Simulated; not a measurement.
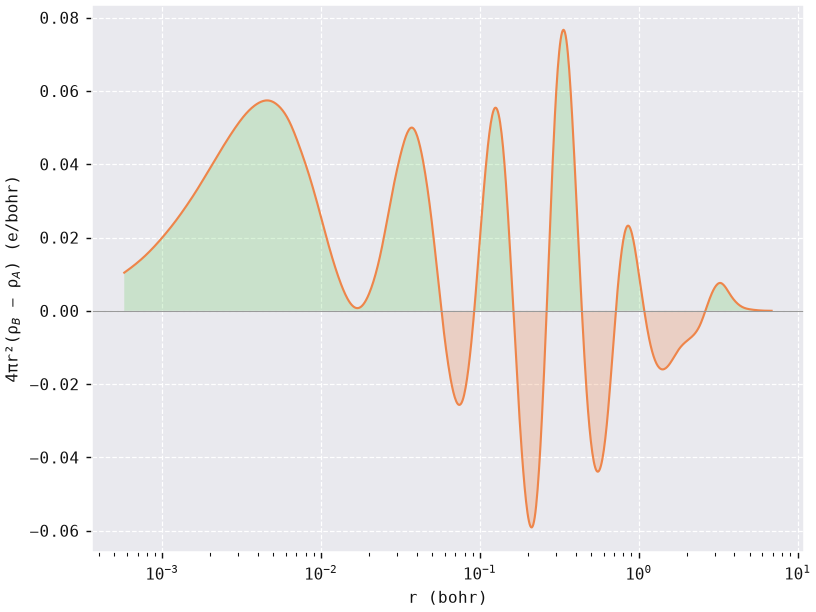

The Fr²⁺ ion in [Xe] 4f14 5d10 6s2 6p5 (high spin) was computed by two methods: B86b + PBE correlation; SOGGA. Both runs are scalar-relativistic, spin-polarised and spherical. Computed with the in-house radial solver.

The plot shows the radial density of run B less that of run A; on the logarithmic r axis, areas aren't charges.

A is SOGGA and B is B86b + PBE correlation.

How do the two densities differ?

Answer. B holds 0.026 electrons more than A where the difference is positive (most at r = 0.34 bohr) and as many fewer where it is negative (most at r = 0.21 bohr), out of 85 electrons.

Of two timed runs behind this, the shorter took 0.22 s of wall time and the longer 0.3 s, on one thread (processor not recorded).
